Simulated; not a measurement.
## Tl_Al (0) in a 80-atom cell of Al2O3 (R-3c)

One charge state (0) of a substitutional impurity in Al2O3 (R-3c), run in a cell of 80 host atoms with 1 Al taken out and 1 Tl put in.

Program: an electronic-structure code. Level of theory: plane-wave PAW DFT, PBEsol; relaxation and single points of a defect supercell. Results are calculated unless marked as measured.

## Step 1: Starting point

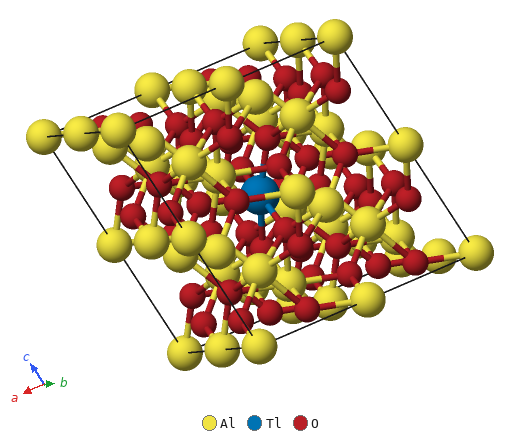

The starting structure, seen from a free direction (aluminium yellow, thallium blue, oxygen red). Bonds to atoms that aren't drawn are left out. Some periodic images of atoms are drawn too.

The cell holds 80 atoms: 31 Al, 1 Tl and 48 O. Its edges and angles: a = 10.278 Å, b = 10.278 Å, c = 10.278 Å, α = 55.3°, β = 55.3°, γ = 55.3°. It derives from Al2O3 (space group R-3c). Nearest the centre at fractional (0.426, 0.426, 0.426): Tl2 at 0.00 Å, O49 at 1.86 Å, O20 at 1.86 Å, O26 at 1.86 Å, O47 at 1.97 Å, O25 at 1.97 Å, O18 at 1.97 Å, Al1 at 2.66 Å.

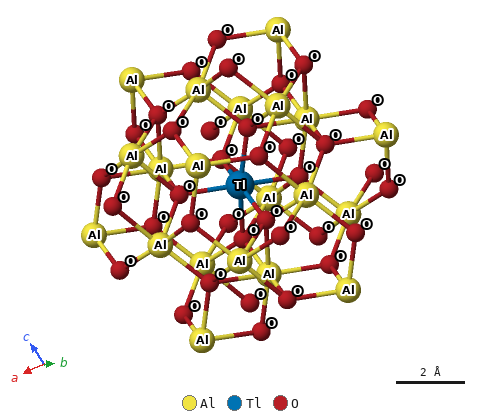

The atoms within 5 Å of the centre.

Structure file:

```xyz
80
Lattice="4.7733 2.7559 8.6752 -4.7733 2.7559 8.6752 0.0000 -5.5117 8.6752" Properties=species:S:1:pos:R:3 pbc="T T T"
Al    0.0000    0.0000    8.4317
Tl    0.0000    0.0000   11.0876
Al    0.0000    0.0000    1.9253
Al    0.0000    0.0000    4.5811
O     0.9268   -1.3779    5.4220
O     1.6567    0.1137    7.5908
O    -1.6567   -0.1137    5.4220
O     0.7299    1.4916    5.4220
O    -0.7299   -1.4916    7.5908
O    -0.9268    1.3779    7.5908
Al    0.0000   -2.7559   12.7694
Al    0.0000   -2.7559   15.4252
Al    0.0000   -2.7559    6.2629
Al    0.0000   -2.7559    8.9188
O     0.9268   -4.1338    9.7597
O     1.6567   -2.6422   11.9285
O    -1.6567   -2.8696    9.7597
O     0.7299   -1.2642    9.7597
O    -0.7299   -4.2475   11.9285
O    -0.9268   -1.3779   11.9285
Al   -2.3867    1.3779   12.7694
Al   -2.3867    1.3779   15.4252
Al   -2.3867    1.3779    6.2629
Al   -2.3867    1.3779    8.9188
O    -1.4598    0.0000    9.7597
O    -0.7299    1.4916   11.9285
O    -4.0434    1.2642    9.7597
O    -1.6567    2.8696    9.7597
O    -3.1166   -0.1137   11.9285
O    -3.3135    2.7559   11.9285
Al   -2.3867   -1.3779   17.1070
Al   -2.3867   -1.3779   19.7628
Al   -2.3867   -1.3779   10.6005
Al   -2.3867   -1.3779   13.2564
O    -1.4598   -2.7559   14.0973
O    -0.7299   -1.2642   16.2661
O    -4.0434   -1.4916   14.0973
O    -1.6567    0.1137   14.0973
O    -3.1166   -2.8696   16.2661
O    -3.3135    0.0000   16.2661
Al    2.3867    1.3779   12.7694
Al    2.3867    1.3779   15.4252
Al    2.3867    1.3779    6.2629
Al    2.3867    1.3779    8.9188
O     3.3135    0.0000    9.7597
O     4.0434    1.4916   11.9285
O     0.7299    1.2642    9.7597
O     3.1166    2.8696    9.7597
O     1.6567   -0.1137   11.9285
O     1.4598    2.7559   11.9285
Al    2.3867   -1.3779   17.1070
Al    2.3867   -1.3779   19.7628
Al    2.3867   -1.3779   10.6005
Al    2.3867   -1.3779   13.2564
O     3.3135   -2.7559   14.0973
O     4.0434   -1.2642   16.2661
O     0.7299   -1.4916   14.0973
O     3.1166    0.1137   14.0973
O     1.6567   -2.8696   16.2661
O     1.4598    0.0000   16.2661
Al    0.0000    2.7559   17.1070
Al    0.0000    2.7559   19.7628
Al    0.0000    2.7559   10.6005
Al    0.0000    2.7559   13.2564
O     0.9268    1.3779   14.0973
O     1.6567    2.8696   16.2661
O    -1.6567    2.6422   14.0973
O     0.7299    4.2475   14.0973
O    -0.7299    1.2642   16.2661
O    -0.9268    4.1338   16.2661
Al    0.0000    0.0000   21.4446
Al    0.0000    0.0000   24.1004
Al    0.0000    0.0000   14.9382
Al    0.0000    0.0000   17.5940
O     0.9268   -1.3779   18.4349
O     1.6567    0.1137   20.6037
O    -1.6567   -0.1137   18.4349
O     0.7299    1.4916   18.4349
O    -0.7299   -1.4916   20.6037
O    -0.9268    1.3779   20.6037
```

Known beforehand: the electronic dielectric constant, (3.29, 3.29, 3.26), and the static one, (9.66, 9.66, 11.75), from a response run on this crystal (DFPT, PBEsol) at that run's own cell.

The cell's shortest repeat is 9.5 Å.

The run is spin-polarised, with the moment locked to 2 μB.

## Step 2: Relaxing the atoms, PBEsol

Random displacements of about 0.05 Å break the site symmetry at the start, so that the relaxation can reach a distorted minimum if there is one. Forces are taken at one point at (¼, ¼, ¼). The moment is locked at 2 μB to get this spin state; other moments, where tried, are runs of their own.

q0_M2.relax/input.yaml reads:

```yaml
crystal:
  lattice:
    - [2.38665266, 1.37793456, 4.33762254]
    - [-2.38665266, 1.37793456, 4.33762254]
    - [0.0, -2.75586912, 4.33762254]
  atoms:
    - { symbol: Al, position: [0.6479532, 0.6479532, 0.6479532] }
    - { symbol: Al, position: [0.8520468, 0.8520468, 0.8520468] }
    - { symbol: Al, position: [0.1479532, 0.1479532, 0.1479532] }
    - { symbol: Al, position: [0.3520468, 0.3520468, 0.3520468] }
    - { symbol: O, position: [0.44416831, 0.05583169, 0.75] }
    - { symbol: O, position: [0.94416831, 0.25, 0.55583169] }
    - { symbol: O, position: [0.05583169, 0.75, 0.44416831] }
    - { symbol: O, position: [0.75, 0.44416831, 0.05583169] }
    - { symbol: O, position: [0.25, 0.55583169, 0.94416831] }
    - { symbol: O, position: [0.55583169, 0.94416831, 0.25] }
  supercell: [2, 2, 2]
  defects: [{ substitution: { at: 1, symbol: Tl } }]
basis:
  ecutwfc: 420
  xc_grid: 2
hamiltonian:
  xc: pbesol
  pseudopotentials: { kind: paw, paw: { folder: soft_1 }, xc_functional: pbe }
kpoints:
  mp_grid: { grid: [1, 1, 1], shift: [0.25, 0.25, 0.25] }
magnetization:
  spin_polarized: true
  initial_magnetization: 2
  spin_locking: { lock_magnetization: hard }
scf:
  occupations: { method: fixed }
  max_iter: 100
output:
  forces: true
  charged_corrections: { epsilon: [3.29, 3.29, 3.26], static_epsilon: [9.66, 9.66, 11.75] }
relax:
  f_tol: 0.02
  max_steps: 80
  random_displacement: { amplitude: 0.05, seed: 5012 }
checkpoint:
  write: "../q0_M2.relax.run"
  compress: false
  write_wavefunctions: true
  write_every: 100000
```

Command:

```sh
> dft run input.yaml --threads 4 --pin off --max-ram 7536MiB --backend cpu --events-out ev --progress --plain --runs-dir out
```

Numbers of over 12 decimals in the logs are rounded to 6 here.

The log of the run:

```text
[... repeated set-up lines and file paths are left out, and long positions are rounded to six places ...]
Engine: dft, aarch64-unknown-linux-gnu
Pseudopotentials: kind: paw
Pseudopotential: Al, paw, valence charge 3, recommended cutoff 420 eV (normal), soft_1/Al.paw
Pseudopotential: Tl, paw, valence charge 13, recommended cutoff 420 eV (normal), soft_1/Tl.paw
Pseudopotential: O, paw, valence charge 6, recommended cutoff 420 eV (normal), soft_1/O.paw
Functional definition: PBEsol
  exchange = pbesol_x
  correlation = pbesol_c
Crystal: 80 atoms, lattice volume = 684.717 Å³
Basis set: ecut = 420 eV, 13355 PW (Γ), exchange–correlation on 144×144×144 points (8 copies of the dense FFT grid, shifted against one another)
Bands: 278, of which v1, the nominal top of the filled ones, is band 197 counted from 1 (196 counted from 0)
Symmetry: 1 space group operations
k-points: 1
Non-local potential: Al, projectors of the file, l = 0: 2, l = 1: 2, l = 2: 1
Non-local potential: Tl, projectors of the file, l = 0: 2, l = 1: 2, l = 2: 2, l = 3: 1
Non-local potential: O, projectors of the file, l = 0: 2, l = 1: 2, l = 2: 1
PAW form: soft (Blöchl's): semilocal exchange-correlation on the pseudo side does not see the compensation charge
PAW frozen core: Al, regenerated for the run's functional, and the local potential with it (the file was generated under x = pbe(κ = 0.804, μ = 0.219515), c = pbe(β = 0.066725))
PAW frozen core: Tl, regenerated for the run's functional, and the local potential with it (the file was generated under x = pbe(κ = 0.804, μ = 0.219515), c = pbe(β = 0.066725))
PAW frozen core: O, regenerated for the run's functional, and the local potential with it (the file was generated under x = pbe(κ = 0.804, μ = 0.219515), c = pbe(β = 0.066725))
PAW one-centre angular grid: Al, 110 points (default); XC on 64 Gauss nodes
PAW one-centre angular grid: Tl, 590 points (default); XC on 64 Gauss nodes
PAW one-centre angular grid: O, 110 points (default); XC on 64 Gauss nodes
Initial density: superposition of atomic densities (chi_scale 0.1, normalization cell, long waves kept (reshape's long-wave potential 0.46 eV rms))
Starting moments: Σ|m| = 2 μB on 80 of 80 sites
Initial wavefunctions: pseudopotential atomic-orbital guess
Functional: x = pbesol(κ = 0.804, μ = 0.123457), c = pbesol(β = 0.046)
SCF iter   1: F=—  HF=-54610.530942 eV  |F-HF|=—  |Δ(HF+E_count)|=         —  Δρ=5.93e-2 (↑5.93e-2 ↓5.86e-2)  dr2=1.01e2  dr2_m=1.72e-1  M=2.000 μB ∫|m|=2.007 μB  β_m=0.30  ethr=3.10e-3  ⟨swp⟩=5.0  Hψ=1798  notcnv=0  defer=156
preconditioner: auto → Resta (q_TF=auto, 2.488 Å⁻¹)  ε∞=3.3  [insulator: Δε(μ)=0.113 eV  Ē_g=18.393 eV  n_scr=174 (ndim 8)  ℏωp=28.2 eV  f_vac=0.000  ε∞_Penn≈3.3]
spin=Collinear: Resta preconditioning applied to the charge; magnetization (m = ρ↑ − ρ↓) channel mixes plain (no charge-response kernel on spin).
SCF iter   2: F=—  HF=-54589.881797 eV  |F-HF|=—  |Δ(HF+E_count)|=    2.06e1  Δρ=3.01e-2 (↑2.90e-2 ↓3.01e-2)  dr2=2.39e1  dr2_m=2.02e-1  M=2.000 μB ∫|m|=2.004 μB  β_m=0.42  ethr=3.10e-3  ⟨swp⟩=3.0  Hψ=978  notcnv=0  defer=158
SCF iter   3: F=—  HF=-54583.908970 eV  |F-HF|=—  |Δ(HF+E_count)|=    5.97e0  Δρ=1.83e-2 (↑1.38e-2 ↓1.83e-2)  dr2=4.36e0  dr2_m=1.84e-1  M=2.000 μB ∫|m|=2.020 μB  β_m=0.47  ethr=3.10e-3  ⟨swp⟩=2.5  Hψ=796  notcnv=0  defer=157
SCF iter   4: F=—  HF=-54583.374638 eV  |F-HF|=—  |Δ(HF+E_count)|=   5.34e-1  Δρ=1.19e-2 (↑7.75e-3 ↓1.19e-2)  dr2=1.69e0  dr2_m=8.34e-2  M=2.000 μB ∫|m|=2.020 μB  β_m=0.48  ethr=1.11e-3  ⟨swp⟩=2.0  Hψ=583  notcnv=0  defer=158
SCF iter   5: F=—  HF=-54583.096130 eV  |F-HF|=—  |Δ(HF+E_count)|=   2.79e-1  Δρ=7.54e-3 (↑2.97e-3 ↓7.54e-3)  dr2=5.34e-1  dr2_m=6.24e-2  M=2.000 μB ∫|m|=2.020 μB  β_m=0.45  ethr=4.28e-4  ⟨swp⟩=3.0  Hψ=749  notcnv=0  defer=158
SCF iter   6: F=—  HF=-54583.147148 eV  |F-HF|=—  |Δ(HF+E_count)|=   5.10e-2  Δρ=8.40e-3 (↑1.52e-3 ↓8.40e-3)  dr2=6.10e-1  dr2_m=8.95e-2  M=2.000 μB ∫|m|=2.025 μB  β_m=0.32  ethr=1.36e-4  ⟨swp⟩=2.0  Hψ=583  notcnv=0  defer=158
SCF iter   7: F=—  HF=-54583.106408 eV  |F-HF|=—  |Δ(HF+E_count)|=   4.07e-2  Δρ=6.66e-3 (↑8.48e-4 ↓6.66e-3)  dr2=3.51e-1  dr2_m=6.36e-2  M=2.000 μB ∫|m|=2.026 μB  β_m=0.64  ethr=1.36e-4  ⟨swp⟩=2.0  Hψ=408  notcnv=0  defer=158
SCF iter   8: F=—  HF=-54583.078651 eV  |F-HF|=—  |Δ(HF+E_count)|=   2.78e-2  Δρ=8.00e-4 (↑3.42e-4 ↓8.00e-4)  dr2=7.39e-3  dr2_m=6.55e-4  M=2.000 μB ∫|m|=2.019 μB  β_m=0.67  ethr=8.92e-5  ⟨swp⟩=2.5  Hψ=411  notcnv=0  defer=158
SCF iter   9: F=—  HF=-54583.083789 eV  |F-HF|=—  |Δ(HF+E_count)|=   5.14e-3  Δρ=4.32e-3 (↑1.44e-4 ↓4.32e-3)  dr2=1.39e-1  dr2_m=2.82e-2  M=2.000 μB ∫|m|=2.020 μB  β_m=0.67  ethr=1.88e-6  ⟨swp⟩=2.0  Hψ=852  notcnv=0  defer=158
SCF iter  10: F=—  HF=-54583.080502 eV  |F-HF|=—  |Δ(HF+E_count)|=   3.29e-3  Δρ=1.15e-3 (↑9.15e-5 ↓1.15e-3)  dr2=9.59e-3  dr2_m=2.09e-3  M=2.000 μB ∫|m|=2.019 μB  β_m=0.58  ethr=1.88e-6  ⟨swp⟩=2.5  Hψ=744  notcnv=0  defer=158
SCF iter  11: F=—  HF=-54583.081610 eV  |F-HF|=—  |Δ(HF+E_count)|=   1.11e-3  Δρ=2.35e-3 (↑4.40e-5 ↓2.35e-3)  dr2=4.06e-2  dr2_m=8.52e-3  M=2.000 μB ∫|m|=2.019 μB  β_m=0.50  ethr=1.88e-6  ⟨swp⟩=2.0  Hψ=409  notcnv=0  defer=158  recentre
[...]
SCF iter  15: F=—  HF=-54583.080231 eV  |F-HF|=—  |Δ(HF+E_count)|=   1.82e-7  Δρ=2.60e-5 (↑1.88e-6 ↓2.60e-5)  dr2=5.49e-6  dr2_m=9.75e-7  M=2.000 μB ∫|m|=2.019 μB  β_m=0.63  ethr=2.54e-9  ⟨swp⟩=2.5  Hψ=960  notcnv=0
SCF iter  16: F=-54583.080230 eV  HF=-54583.080231 eV  |F-HF|=1.13e-7  |Δ(HF+E_count)|=   1.49e-7  Δρ=4.39e-6 (↑5.62e-7 ↓4.39e-6)  dr2=1.39e-7  dr2_m=2.98e-8  M=2.000 μB ∫|m|=2.019 μB  ethr=1.39e-9  ⟨swp⟩=2.0  Hψ=910  notcnv=0
SCF 1 converged in 16 iterations: F = -54583.080230 eV  dr2 = 1.39e-7
  greatest PAW one-centre occupation: 0.986 electrons in one spin orbital (limit 2), on the Tl atom at site 1 (counted from 0), in its partial waves of l = 2
relax step   1: F+E_penalty+E_count = -54583.08023047 eV  Δ(F+E_penalty+E_count) = +0.000e0 eV  max|allowed force component| = 9.850e0 eV/Å  Δτ_max = 0.0000 Å  (16 SCF iters, dr2 threshold 1.00e-5 eV, accepted)
[...]
relax step   2: F+E_penalty+E_count = -54589.09077840 eV  Δ(F+E_penalty+E_count) = -6.011e0 eV  max|allowed force component| = 4.022e0 eV/Å  Δτ_max = 0.1953 Å  (12 SCF iters, dr2 threshold 1.00e-4 eV, accepted)
relax step   3: F+E_penalty+E_count = -54591.66387331 eV  Δ(F+E_penalty+E_count) = -2.573e0 eV  max|allowed force component| = 1.606e0 eV/Å  Δτ_max = 0.2000 Å  (11 SCF iters, dr2 threshold 1.00e-4 eV, accepted)
relax step   4: F+E_penalty+E_count = -54591.42832098 eV  Δ(F+E_penalty+E_count) = +2.356e-1 eV  max|allowed force component| = 1.340e0 eV/Å  Δτ_max = 0.2000 Å  (10 SCF iters, dr2 threshold 1.00e-4 eV, rejected (line search))
relax step   5: F+E_penalty+E_count = -54592.03197042 eV  Δ(F+E_penalty+E_count) = -3.681e-1 eV  max|allowed force component| = 1.729e-1 eV/Å  Δτ_max = 0.1000 Å  (16 SCF iters, accepted)
relax step   6: F+E_penalty+E_count = -54592.04399794 eV  Δ(F+E_penalty+E_count) = -1.203e-2 eV  max|allowed force component| = 5.283e-2 eV/Å  Δτ_max = 0.0095 Å  (11 SCF iters, dr2 threshold 1.87e-6 eV, accepted)
[...]
relax step   7: F+E_penalty+E_count = -54592.04479716 eV  Δ(F+E_penalty+E_count) = -7.992e-4 eV  max|allowed force component| = 1.364e-2 eV/Å  Δτ_max = 0.0037 Å  (11 SCF iters, accepted)
NSCF: frozen V_eff on 1 k-points
the band table was solved once a step of the walk had ended and its energy, with any forces and stress, was formed, with the checks that follow a solve (2828 applications of the Hamiltonian). They found nothing against the state; [...]
SCF converged after 11 iterations
Stability checked in part: among states of this total moment the steps that led to this state did not find it unstable. No probe was made; neither looks for a lower state of another moment (fixed_total_moment; see scf.lower_state_search)
Magnetization: 2.0000 μB (198.0000 up, 196.0000 down)
Absolute magnetization: 2.0921 μB (∫|ρ↑−ρ↓|, with the PAW one-centre terms)
Spin contamination: 0.0020 ħ² per cell (⟨S²⟩ above its minimum at these occupations)
Per-site moments (μB) at R_I (Å): [(-0.000823789, 0.776672), (0.181887, 0.883279), (0.000347916, 0.767374), [... 77 left out ...]
Free energy (F): -54592.044797 eV
Harris-Foulkes:  -54592.044797 eV  (|F-HF|=1.88e-9)
Internal energy: -54592.044797 eV  (E = F + TS)
E sigma→0 (E₀):  -54592.044797 eV
Fermi energy:    9.954549 (↑ 11.573155, ↓ 8.278966) eV
--- Per-component energies (eV) ---
  E_band       = 565.193104
  E_kinetic    = 9356.911825
  E_local      = -16354.717068  (includes V_loc(G=0)·N_el)
  E_nonlocal   = 3143.886937
  E_hartree    = 6201.159874
  E_xc         = -4830.695340
  E_vxc        = -5513.315463  (∫ρ·V_xc dr)
  E_paw        = -31766.148715  (= ΣΔE_a)
  E_vpaw       = -2469.930890  (= ΣTr[D̂ρ^β])
  E_aug_tail   = 0.037947  (compensation charges beyond the density's cutoff)
  E_ewald      = -20344.805722
  E_core_change = 2.325463  (= ΣΔE_core)
  E_smearing   = -0.000000  (= −TS)
  E_closure    = -0.000000  (closes the sum)
  Σ components = -54592.044797   (vs F -54592.044797, Δ=0.00e0)
--- Forces (eV/Å), atoms counted from 1 ---
  atom   1  Al    -0.00356971     0.00524347     0.00353948
  atom   2  Tl    -0.00196606     0.00225657    -0.00643287
  [... 15 atoms left out ...]
  atom  18  O     -0.00075632    -0.00307442     0.00326652
  [... 1 atom left out ...]
  atom  20  O     -0.00268787    -0.00368587    -0.00367408
  [... 4 atoms left out ...]
  atom  25  O     -0.00286700     0.00218348     0.00056286
  atom  26  O      0.00228788     0.00473196    -0.00104208
  [... 20 atoms left out ...]
  atom  47  O      0.00399164     0.00040961     0.00217953
  [... 1 atom left out ...]
  atom  49  O      0.00312573     0.00381312     0.00110949
  [... 3 atoms left out ...]
  atom  53  Al    -0.00176236     0.00301881     0.00691029
  [... 9 atoms left out ...]
  atom  63  Al     0.00488831    -0.01189915    -0.00577453
  [... 17 atoms left out ...]
  max |Σ_I F_I| component: 9.32e-6 eV/Å
--- Band table (eV) ---
  k-point 0 ↑: bands = ["-11.3549", "-10.8295", "-10.5342", "-10.4892", [... 270 left out ...] "20.9297", "20.9338", "20.9483", "21.0902"]
  k-point 0 ↓: bands = ["-11.3093", "-10.7860", "-10.4092", "-10.3535", [... 270 left out ...] "20.9437", "20.9463", "20.9765", "21.1017"]
--- Relaxed structure (7 steps of the walk, 6 accepted, 0 SCFs on fresh bases) ---
  F+E_penalty+E_count = -54592.04479716 eV   max|allowed force component| = 1.364e-2 eV/Å
  atoms:
    - { symbol: Al, position: [0.326206, 0.325681, 0.325753] }
    - { symbol: Tl, position: [0.440302, 0.439851, 0.439834] }
    [... 15 atoms left out ...]
    - { symbol: O, position: [0.378159, 0.202218, 0.529364] }
    [... 1 atom left out ...]
    - { symbol: O, position: [0.234635, 0.474104, 0.669489] }
    [... 4 atoms left out ...]
    - { symbol: O, position: [0.202739, 0.529433, 0.377704] }
    - { symbol: O, position: [0.474438, 0.669454, 0.234199] }
    [... 20 atoms left out ...]
    - { symbol: O, position: [0.529897, 0.377752, 0.202230] }
    [... 1 atom left out ...]
    - { symbol: O, position: [0.669934, 0.234127, 0.474113] }
    [... 3 atoms left out ...]
    - { symbol: Al, position: [0.576740, 0.066247, 0.574358] }
    [... 9 atoms left out ...]
    - { symbol: Al, position: [0.574863, 0.576542, 0.066150] }
    [... 17 atoms left out ...]
```

The job ended after 3.2 min (4 threads of Arm Neoverse V1, shared host; peak memory 2.3 GiB; 13 min of CPU time).

The steps of the relaxation:

| step | energy less that of the first step (eV) | largest force component (eV/Å) |
| --- | --- | --- |
| 1 | 0.0000 | 9.8499 |
| 2 | -6.0105 | 4.0215 |
| 3 | -8.5836 | 1.6061 |
| 4 | -8.3481 | 1.3398 |
| 5 | -8.9517 | 0.1729 |
| 6 | -8.9638 | 0.0528 |
| 7 | -8.9646 | 0.0136 |

Relaxation step 4 was tried and not accepted.

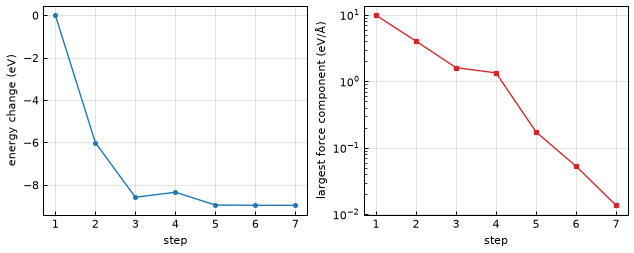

Energy and largest force along the relaxation.

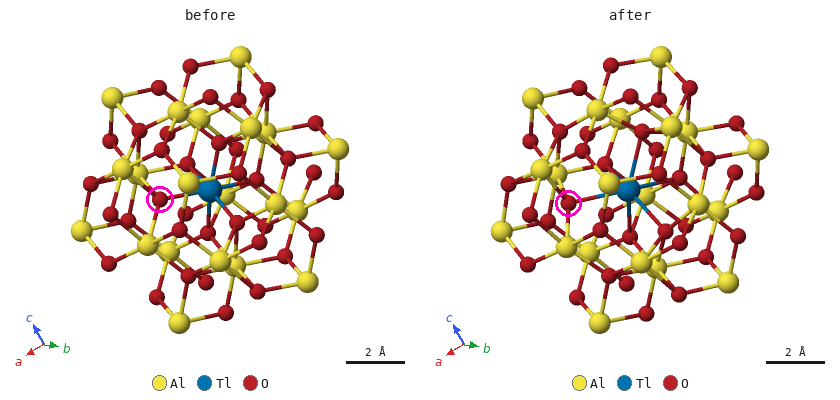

Before and after: the atoms that start within 5 Å of the centre. O49, which moves most, is ringed if it is among them.

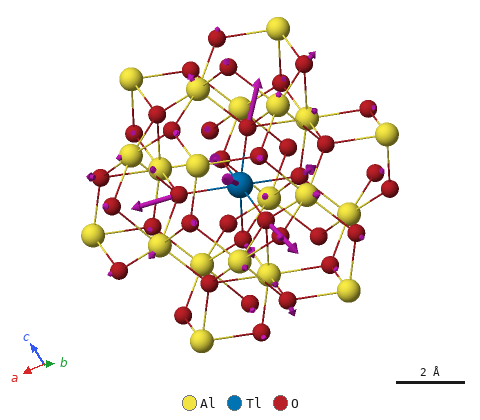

Displacements in the relaxation from the typed sites near the centre, exaggerated, the mean shift taken out; the longest in the cell stands for 0.42 Å.

The atoms that moved most (Å, from the sites as typed, ahead of the random displacement, the mean shift of all atoms taken out):

| atom | dx | dy | dz | length |
| --- | --- | --- | --- | --- |
| O49 | 0.421 | -0.010 | 0.031 | 0.423 |
| O20 | -0.218 | -0.360 | 0.032 | 0.423 |
| O26 | -0.203 | 0.368 | 0.031 | 0.422 |
| Tl2 | 0.000 | 0.000 | 0.368 | 0.368 |
| O18 | 0.108 | -0.056 | -0.128 | 0.177 |
| O47 | -0.006 | 0.121 | -0.127 | 0.176 |
| O25 | -0.102 | -0.066 | -0.127 | 0.176 |
| O79 | -0.008 | 0.096 | -0.023 | 0.099 |

The largest force component ends at 0.0136 eV/Å, within the tolerance of 0.02 eV/Å. The energy fell by 8.96 eV, counted from the randomly displaced start.

Neighbours of Tl2 at the end:

| atom | distance (Å) |
| --- | --- |
| O26 | 2.141 |
| O20 | 2.142 |
| O49 | 2.142 |
| O25 | 2.401 |
| O47 | 2.401 |
| O18 | 2.402 |
| Al53 | 2.944 |
| Al33 | 2.944 |
| Al63 | 2.944 |
| Al1 | 2.970 |

(Part 1 of 2 ends here.)

[Logs are printed without paths, hosts, clocks, repeated set-up lines and the standing remarks that a program may print on its own settings, such as how far it seeks lower states.]

[Hosts, paths, dates, database ids (printed as entryN), source tags and the programs' standing remarks are cut or masked in the printed files.]

[A defect's name tells the site on which it was built; relaxed atoms can leave that site.]

[For some hosts the program warned that the k-mesh of the response run may be too coarse for force constants and the static dielectric constant; such warnings are not shown here.]
